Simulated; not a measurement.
# Geometry relaxation, with input and output: Ga12As12H (part 1 of 5)

Ga12As12H (slab, 25 atoms in the cell), computed with DFT PBE+D3(BJ), scalar-relativistic, plane waves, PAW, spin-polarised.

The structure derives from an entry of the Crystallography Open Database. The input holds or restrains some coordinates. Forces given for the steps count only the free coordinates.

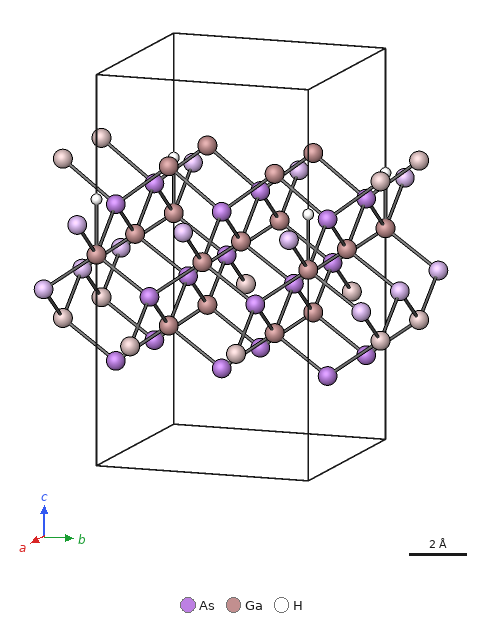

**Figure 1.** The starting structure (ball-and-stick view of the cell of the calculation, with the vacuum cut short, seen slightly off an axis; neighbours outside the cell are drawn fainter). An atom can appear more than once, as a periodic image.

**Results in brief**

| quantity | value |
| --- | --- |
| outcome | converged under the restraints of the input |
| electrons treated | 337 |
| free energy | −103688.6912 eV |
| work function, top face | 3.52 eV |
| work function, bottom face | 5.76 eV |
| Fermi energy | −0.453 eV |
| gap on the k-point mesh | none (metallic) |
| net moment of the cell | 0.36 μB |
| integrated absolute moment | 0.56 μB |
| final volume | 1681.23 Å³ |
| work function (upper face) | 3.52 eV |
| largest force (length of the vector) at the end, held atoms and coordinates included | 0.639 eV/Å |
| hardware | 8 threads of Intel Xeon @ 2.70GHz, 189 GiB of memory available, shared host |
| wall time | 59 min (CPU time 7.2 h) |
| peak memory | 12 GiB |

The electronic state found may not be the lowest one. Notes on the run: a screening estimate came out negative during mixing; some starting moments were not kept; the exchange-correlation potential is rough where the density is thin.

**The input**
```yaml
crystal:
  lattice:
    - [8.0267118909, 0.0, 0.0]
    - [0.0, 8.0267118909, 0.0]
    - [0.0, 0.0, 26.0946780109]
  atoms:
    - { symbol: As, position: [0.25, 0.5, 0.3257369183] }
    - { symbol: As, position: [0.25, 0.0, 0.3257369183] }
    - { symbol: As, position: [0.75, 0.5, 0.3257369183] }
    - { symbol: As, position: [0.75, 0.0, 0.3257369183] }
    - { symbol: Ga, position: [0.25, 0.25, 0.3801133548] }
    - { symbol: Ga, position: [0.25, 0.75, 0.3801133548] }
    - { symbol: Ga, position: [0.75, 0.25, 0.3801133548] }
    - { symbol: Ga, position: [0.75, 0.75, 0.3801133548] }
    - { symbol: As, position: [0.5, 0.75, 0.4344897913] }
    - { symbol: As, position: [0.5, 0.25, 0.4344897913] }
    - { symbol: As, position: [0.0, 0.75, 0.4344897913] }
    - { symbol: As, position: [0.0, 0.25, 0.4344897913] }
    - { symbol: Ga, position: [0.5, 0.5, 0.4880399364] }
    - { symbol: Ga, position: [0.5, 0.0, 0.4880399364] }
    - { symbol: Ga, position: [0.0, 0.5, 0.4880399364] }
    - { symbol: Ga, position: [0.0, 0.0, 0.4880399364] }
    - { symbol: As, position: [0.75, 0.0, 0.5437773991] }
    - { symbol: As, position: [0.75, 0.5, 0.5437773991] }
    - { symbol: As, position: [0.25, 0.0, 0.5437773991] }
    - { symbol: As, position: [0.25, 0.5, 0.5437773991] }
    - { symbol: Ga, position: [0.75, 0.75, 0.6018449994] }
    - { symbol: Ga, position: [0.75, 0.25, 0.6018449994] }
    - { symbol: Ga, position: [0.25, 0.75, 0.6018449994] }
    - { symbol: Ga, position: [0.25, 0.25, 0.6018449994] }
    - { symbol: H, position: [0.0, 0.0, 0.5650558886], spin: 1.0 }
basis:
  ecutwfc: 420
kpoints:
  mp_grid: { grid: [4, 4, 1] }
hamiltonian:
  xc: pbe
  dispersion: d3bj
scf:
  occupations: { method: gaussian, width: 0.05 }
output:
  forces: true
  eigenvalues: true
  populations: true
  write_density: true
  write_potential: true
  elf: true
  volumetric_format: npy
magnetization:
  spin_polarized: true
relax:
  adjacent_minimum: "off"
  f_tol: 0.03
  max_steps: 70
  constraints: [{ sites: [0, 1, 2, 3, 4, 5, 6, 7, 8, 9, 10, 11] }]
efield:
  axis: 3
  dipole_correction: true
```

Command:
```bash
dft run input.yaml --threads 8 --pin off --max-ram 22528MiB --backend cpu --events-out ev --progress --plain --runs-dir out
```

**The program's output**
```
Engine: dft, x86_64-unknown-linux-gnu
Pseudopotentials: kind: paw
Pseudopotential: As, paw, valence charge 15, recommended cutoff 420 eV (normal), As.paw
Pseudopotential: Ga, paw, valence charge 13, recommended cutoff 420 eV (normal), Ga.paw
Pseudopotential: H, paw, valence charge 1, recommended cutoff 420 eV (normal), H.paw
Functional definition: PBE
  parameter kappa = 0.804
  parameter beta = 0.06672455060314922
  exchange = pbe_x(kappa = kappa, mu = beta*pi^2/3)
  correlation = pbe_c(beta = beta)
Crystal: 25 atoms, lattice volume = 1681.231 Å³
Basis set: ecut = 420 eV, 32775 PW (Γ), exchange–correlation on 108×108×360 points (8 copies of the dense FFT grid, shifted against one another)
Bands: 203, of which v1, the nominal top of the filled ones, is band 169 counted from 1 (168 counted from 0)
Symmetry: 4 space group operations
k-points: 9 of 16
Non-local potential: As, projectors of the file, l = 0: 2, l = 1: 2, l = 2: 3, l = 3: 1
Non-local potential: Ga, projectors of the file, l = 0: 2, l = 1: 2, l = 2: 3, l = 3: 1
Non-local potential: H, projectors of the file, l = 0: 2, l = 1: 1
PAW form: soft (Blöchl's): semilocal exchange-correlation on the pseudo side does not see the compensation charge
PAW one-centre angular grid: As, 590 points (default); XC on 64 Gauss nodes
PAW one-centre angular grid: Ga, 590 points (default); XC on 64 Gauss nodes
PAW one-centre angular grid: H, 110 points (default); XC on 64 Gauss nodes
Initial density: superposition of atomic densities (neutral atoms: chi_scale 0, normalization atom)
Starting moments: Σ|m| = 1 μB on 1 of 25 sites
Initial wavefunctions: pseudopotential atomic-orbital guess
Functional: x = pbe(κ = 0.804, μ = 0.2195149727645171), c = pbe(β = 0.06672455060314922)
SCF iter   1: F=—  HF=-103688.620673 eV  |F-HF|=—  |Δ(HF+E_count)|=         —  Δρ=9.98e-3 (↑9.86e-3 ↓9.98e-3)  dr2=3.56e1  dr2_m=1.08e-1  M=0.341 μB ∫|m|=0.614 μB  β_m=0.30  ethr=3.10e-3  p=-0.000 e·Å  D=-8.24e-8 V/Å  ΔV_dip=0.00 eV  dr2_dipole=1.32e1  V_vac-E_F(+/−)=5.78/5.78 eV  ⟨swp⟩=5.8  Hψ=14087  notcnv=0  defer=195
efield: sawtooth ramp at fractional position 0.9138 (placed from the atoms, in the widest stretch of the axis that holds none; the zero of the levels goes with the place), width 0.1000; the density the first Hamiltonian is built on has a dipole p = -0.000 e·Å; the dipole correction subtracts the counter field D = -8.24e-8 V/Å, which shifts the + side's vacuum level by +0.00 eV against the − side's; the planar-averaged density in the ramp window peaks in size at 3.5e-6 e/Å³
preconditioner: auto → LDOS  [metal: Δε(μ)=0.013 eV  Ē_g=13.337 eV  σ=0.050 eV  W_gap=0.14  n_scr=260 (ndim 8)  ℏωp=13.3 eV  f_vac=0.603  D(μ)=17.84/eV (n_scr^D=74)]
spin=Collinear: LDOS preconditioning applied to the charge; magnetization (m = ρ↑ − ρ↓) channel mixes plain (no charge-response kernel on spin).
SCF iter   2: F=—  HF=-103687.371086 eV  |F-HF|=—  |Δ(HF+E_count)|=    1.25e0  Δρ=7.27e-3 (↑7.03e-3 ↓7.27e-3)  dr2=1.71e1  dr2_m=8.30e-2  M=0.313 μB ∫|m|=0.557 μB  β_m=0.30  ethr=3.10e-3  p=0.080 e·Å  D=8.66e-3 V/Å  ΔV_dip=-0.23 eV  dr2_dipole=6.11e0  V_vac-E_F(+/−)=5.63/5.85 eV  ⟨swp⟩=2.1  Hψ=4501  notcnv=0  defer=488  κ⁻¹=1.0e0(r=1)
preconditioner: auto → Resta (q_TF=auto, 2.087 Å⁻¹)  ε∞=2.0  [insulator: Δε(μ)=0.052 eV  Ē_g=13.494 eV  σ=0.050 eV  W_gap=0.54  n_scr=260 (ndim 8)  ℏωp=13.3 eV  f_vac=0.605  D(μ)=15.93/eV (n_scr^D=66)  ε∞_Penn≈2.0  vacuum switching on, ρ_ref=1.3e-2 e/Å³]
spin=Collinear: Resta preconditioning applied to the charge; magnetization (m = ρ↑ − ρ↓) channel mixes plain (no charge-response kernel on spin).
SCF iter   3: F=—  HF=-103686.236886 eV  |F-HF|=—  |Δ(HF+E_count)|=    1.13e0  Δρ=3.08e-3 (↑2.83e-3 ↓3.08e-3)  dr2=3.36e0  dr2_m=6.57e-2  M=0.313 μB ∫|m|=0.483 μB  β_m=0.30  ethr=3.10e-3  p=0.434 e·Å  D=4.67e-2 V/Å  ΔV_dip=-1.22 eV  dr2_dipole=1.23e0  V_vac-E_F(+/−)=4.53/5.74 eV  ⟨swp⟩=3.1  Hψ=4500  notcnv=0  defer=493  κ⁻¹=1.1e-2(r=2)
SCF iter   4: F=—  HF=-103686.227322 eV  |F-HF|=—  |Δ(HF+E_count)|=   9.56e-3  Δρ=2.78e-3 (↑2.51e-3 ↓2.78e-3)  dr2=1.36e0  dr2_m=4.36e-2  M=0.288 μB ∫|m|=0.454 μB  β_m=0.30  ethr=9.97e-4  p=0.304 e·Å  D=3.27e-2 V/Å  ΔV_dip=-0.85 eV  dr2_dipole=5.65e-1  V_vac-E_F(+/−)=4.81/5.67 eV  ⟨swp⟩=2.3  Hψ=4249  notcnv=0  defer=492  κ⁻¹=6.1e-3(r=3)
SCF iter   5: F=—  HF=-103686.229250 eV  |F-HF|=—  |Δ(HF+E_count)|=   1.93e-3  Δρ=1.83e-3 (↑1.59e-3 ↓1.83e-3)  dr2=3.61e-1  dr2_m=3.01e-2  M=0.297 μB ∫|m|=0.427 μB  β_m=0.30  ethr=4.04e-4  p=0.397 e·Å  D=4.27e-2 V/Å  ΔV_dip=-1.11 eV  dr2_dipole=1.24e-1  V_vac-E_F(+/−)=4.61/5.73 eV  ⟨swp⟩=2.1  Hψ=3578  notcnv=0  defer=491  κ⁻¹=1.1e-3(r=4)
SCF iter   6: F=—  HF=-103686.260290 eV  |F-HF|=—  |Δ(HF+E_count)|=   3.10e-2  Δρ=1.32e-3 (↑1.21e-3 ↓1.32e-3)  dr2=4.55e-2  dr2_m=2.09e-2  M=0.300 μB ∫|m|=0.412 μB  β_m=0.30  ethr=1.07e-4  p=0.381 e·Å  D=4.10e-2 V/Å  ΔV_dip=-1.07 eV  dr2_dipole=1.45e-2  V_vac-E_F(+/−)=4.62/5.69 eV  ⟨swp⟩=2.0  Hψ=3883  notcnv=0  defer=491  κ⁻¹=2.0e-4(r=5)
SCF iter   7: F=—  HF=-103686.284031 eV  |F-HF|=—  |Δ(HF+E_count)|=   2.37e-2  Δρ=1.02e-3 (↑9.55e-4 ↓1.02e-3)  dr2=6.86e-3  dr2_m=1.42e-2  M=0.309 μB ∫|m|=0.402 μB  β_m=0.30  ethr=1.35e-5  p=0.391 e·Å  D=4.21e-2 V/Å  ΔV_dip=-1.10 eV  dr2_dipole=1.43e-3  V_vac-E_F(+/−)=4.60/5.70 eV  ⟨swp⟩=2.0  Hψ=4438  notcnv=0  defer=491  κ⁻¹=6.9e-5(r=6)
SCF iter   8: F=—  HF=-103686.297892 eV  |F-HF|=—  |Δ(HF+E_count)|=   1.39e-2  Δρ=8.25e-4 (↑7.77e-4 ↓8.25e-4)  dr2=2.78e-3  dr2_m=9.68e-3  M=0.316 μB ∫|m|=0.395 μB  β_m=1.20  ethr=2.04e-6  p=0.396 e·Å  D=4.27e-2 V/Å  ΔV_dip=-1.11 eV  dr2_dipole=8.96e-4  V_vac-E_F(+/−)=4.59/5.71 eV  ⟨swp⟩=2.0  Hψ=4246  notcnv=0  defer=491
Mixer restart at iter 8: flushing history
spin-set hold released at iteration 8 (site moments contracting): the magnetisation degrees of freedom join the quasi-Newton model from the next iteration; the mixer history was flushed
SCF iter   9: F=—  HF=-103686.322155 eV  |F-HF|=—  |Δ(HF+E_count)|=   2.43e-2  Δρ=4.77e-4 (↑3.50e-4 ↓4.77e-4)  dr2=1.26e-1  dr2_m=1.14e-3  M=0.322 μB ∫|m|=0.362 μB  β_m=1.20  ethr=8.26e-7  p=0.376 e·Å  D=4.04e-2 V/Å  ΔV_dip=-1.06 eV  dr2_dipole=5.76e-2  V_vac-E_F(+/−)=4.62/5.68 eV  ⟨swp⟩=3.2  Hψ=5944  notcnv=0  defer=491  κ⁻¹=1.0e0(r=1)
density mixer auto → broyden: no gap read (density of states about μ 0.75 of a free-electron gas's, 260 screened modes)
SCF iter  10: F=—  HF=-103686.319987 eV  |F-HF|=—  |Δ(HF+E_count)|=   2.17e-3  Δρ=4.20e-4 (↑1.66e-4 ↓4.20e-4)  dr2=1.31e-2  dr2_m=1.09e-3  M=0.309 μB ∫|m|=0.348 μB  β_m=1.20  ethr=8.26e-7  p=0.398 e·Å  D=4.28e-2 V/Å  ΔV_dip=-1.12 eV  dr2_dipole=3.88e-3  V_vac-E_F(+/−)=4.59/5.71 eV  ⟨swp⟩=2.0  Hψ=4008  notcnv=0  defer=491  κ⁻¹=7.5e-3(r=2)
SCF iter  11: F=—  HF=-103686.322029 eV  |F-HF|=—  |Δ(HF+E_count)|=   2.04e-3  Δρ=2.37e-4 (↑8.79e-5 ↓2.37e-4)  dr2=1.92e-3  dr2_m=2.54e-4  M=0.316 μB ∫|m|=0.339 μB  β_m=1.20  ethr=8.26e-7  p=0.395 e·Å  D=4.25e-2 V/Å  ΔV_dip=-1.11 eV  dr2_dipole=7.04e-5  V_vac-E_F(+/−)=4.60/5.71 eV  ⟨swp⟩=2.3  Hψ=5156  notcnv=0  defer=492  κ⁻¹=1.5e-3(r=3)
SCF iter  12: F=—  HF=-103686.323504 eV  |F-HF|=—  |Δ(HF+E_count)|=   1.48e-3  Δρ=5.77e-5 (↑5.31e-5 ↓5.77e-5)  dr2=3.15e-4  dr2_m=7.21e-6  M=0.321 μB ∫|m|=0.335 μB  β_m=1.20  ethr=5.70e-7  p=0.396 e·Å  D=4.26e-2 V/Å  ΔV_dip=-1.11 eV  dr2_dipole=3.20e-5  V_vac-E_F(+/−)=4.59/5.70 eV  ⟨swp⟩=2.5  Hψ=5192  notcnv=0  defer=492  κ⁻¹=3.9e-4(r=4)
SCF iter  13: F=—  HF=-103686.323851 eV  |F-HF|=—  |Δ(HF+E_count)|=   3.47e-4  Δρ=4.13e-5 (↑3.50e-5 ↓4.13e-5)  dr2=1.18e-4  dr2_m=3.09e-6  M=0.315 μB ∫|m|=0.329 μB  β_m=1.20  ethr=9.36e-8  p=0.396 e·Å  D=4.26e-2 V/Å  ΔV_dip=-1.11 eV  dr2_dipole=5.82e-8  V_vac-E_F(+/−)=4.59/5.71 eV  ⟨swp⟩=2.0  Hψ=4197  notcnv=0  defer=492  κ⁻¹=2.3e-4(r=5)
SCF iter  14: F=—  HF=-103686.324086 eV  |F-HF|=—  |Δ(HF+E_count)|=   2.35e-4  Δρ=2.21e-5 (↑2.08e-5 ↓2.21e-5)  dr2=3.16e-5  dr2_m=1.03e-6  M=0.306 μB ∫|m|=0.319 μB  β_m=1.20  ethr=3.51e-8  p=0.396 e·Å  D=4.26e-2 V/Å  ΔV_dip=-1.11 eV  dr2_dipole=1.08e-6  V_vac-E_F(+/−)=4.59/5.71 eV  ⟨swp⟩=2.3  Hψ=4553  notcnv=0  defer=492  κ⁻¹=3.1e-5(r=6)
SCF iter  15: F=—  HF=-103686.324189 eV  |F-HF|=—  |Δ(HF+E_count)|=   1.03e-4  Δρ=1.32e-5 (↑1.25e-5 ↓1.32e-5)  dr2=8.06e-6  dr2_m=9.57e-7  M=0.289 μB ∫|m|=0.301 μB  β_m=1.20  ethr=6.68e-9  p=0.396 e·Å  D=4.26e-2 V/Å  ΔV_dip=-1.11 eV  dr2_dipole=7.46e-8  V_vac-E_F(+/−)=4.59/5.71 eV  ⟨swp⟩=21.9  Hψ=38961  notcnv=0  κ⁻¹=6.7e-6(r=7)
SCF iter  16: F=—  HF=-103686.324208 eV  |F-HF|=—  |Δ(HF+E_count)|=   1.95e-5  Δρ=9.08e-6 (↑7.33e-6 ↓9.08e-6)  dr2=3.86e-6  dr2_m=8.10e-7  M=0.267 μB ∫|m|=0.278 μB  β_m=1.20  ethr=2.39e-9  p=0.396 e·Å  D=4.26e-2 V/Å  ΔV_dip=-1.11 eV  dr2_dipole=2.72e-7  V_vac-E_F(+/−)=4.59/5.71 eV  ⟨swp⟩=13.2  Hψ=32597  notcnv=0  κ⁻¹=1.5e-6(r=8)
SCF iter  17: F=—  HF=-103686.324213 eV  |F-HF|=—  |Δ(HF+E_count)|=   4.18e-6  Δρ=6.72e-6 (↑6.72e-6 ↓6.54e-6)  dr2=6.16e-7  dr2_m=5.88e-7  M=0.256 μB ∫|m|=0.266 μB  β_m=1.20  ethr=1.15e-9  p=0.396 e·Å  D=4.26e-2 V/Å  ΔV_dip=-1.11 eV  dr2_dipole=9.63e-11  V_vac-E_F(+/−)=4.59/5.71 eV  ⟨swp⟩=11.8  Hψ=30575  notcnv=0  κ⁻¹=8.6e-7(r=8)
SCF iter  18: F=—  HF=-103686.324218 eV  |F-HF|=—  |Δ(HF+E_count)|=   5.51e-6  Δρ=5.04e-6 (↑4.80e-6 ↓5.04e-6)  dr2=1.32e-7  dr2_m=3.57e-7  M=0.238 μB ∫|m|=0.248 μB  β_m=1.20  ethr=1.83e-10  p=0.396 e·Å  D=4.26e-2 V/Å  ΔV_dip=-1.11 eV  dr2_dipole=2.66e-8  V_vac-E_F(+/−)=4.59/5.71 eV  ⟨swp⟩=13.2  Hψ=31683  notcnv=0  κ⁻¹=1.1e-5(r=8)
SCF iter  19: F=—  HF=-103686.324221 eV  |F-HF|=—  |Δ(HF+E_count)|=   3.12e-6  Δρ=3.85e-6 (↑3.72e-6 ↓3.85e-6)  dr2=9.18e-8  dr2_m=2.14e-7  M=0.224 μB ∫|m|=0.233 μB  β_m=1.20  ethr=3.90e-11  p=0.396 e·Å  D=4.26e-2 V/Å  ΔV_dip=-1.11 eV  dr2_dipole=2.38e-8  V_vac-E_F(+/−)=4.59/5.71 eV  ⟨swp⟩=13.2  Hψ=30920  notcnv=0  κ⁻¹=6.8e-6(r=8)
SCF iter  20: F=—  HF=-103686.324224 eV  |F-HF|=—  |Δ(HF+E_count)|=   3.23e-6  Δρ=2.64e-6 (↑2.64e-6 ↓2.01e-6)  dr2=6.76e-8  dr2_m=7.61e-8  M=0.202 μB ∫|m|=0.211 μB  β_m=1.20  ethr=2.73e-11  p=0.396 e·Å  D=4.26e-2 V/Å  ΔV_dip=-1.11 eV  dr2_dipole=5.01e-10  V_vac-E_F(+/−)=4.59/5.71 eV  ⟨swp⟩=12.9  Hψ=32141  notcnv=0  κ⁻¹=1.2e-5(r=8)
SCF iter  21: F=-103686.324227 eV  HF=-103686.324227 eV  |F-HF|=1.96e-7  |Δ(HF+E_count)|=   2.28e-6  Δρ=1.23e-6 (↑1.23e-6 ↓1.11e-6)  dr2=1.72e-8  dr2_m=1.81e-8  M=0.181 μB ∫|m|=0.189 μB  ethr=2.01e-11  p=0.396 e·Å  D=4.26e-2 V/Å  ΔV_dip=-1.11 eV  dr2_dipole=1.76e-9  V_vac-E_F(+/−)=4.59/5.71 eV  ⟨swp⟩=12.4  Hψ=31918  notcnv=0
SCF 1 converged in 21 iterations: F = -103686.324227 eV  dr2 = 1.72e-8
  greatest PAW one-centre occupation: 0.999 electrons in one spin orbital (limit 2), on the As atom at site 0 (counted from 0), in its partial waves of l = 2
relax step   1: F+E_penalty+E_count = -103686.32422693 eV  Δ(F+E_penalty+E_count) = +0.000e0 eV  max|allowed force component| = 8.167e-1 eV/Å  Δτ_max = 0.0000 Å  (21 SCF iters, dr2 threshold 2.25e-5 eV, accepted)
Initial density: handed on by an earlier stage of this run
Starting moments: Σ|m| = 1 μB on 1 of 25 sites; this step starts from the density that it was given
Initial wavefunctions: those handed on with the density
iter 1 solved again at ethr=3.22e-5 eV; its pass at ethr=3.10e-3 eV (dr2=1.09e-1 eV) is discarded
```
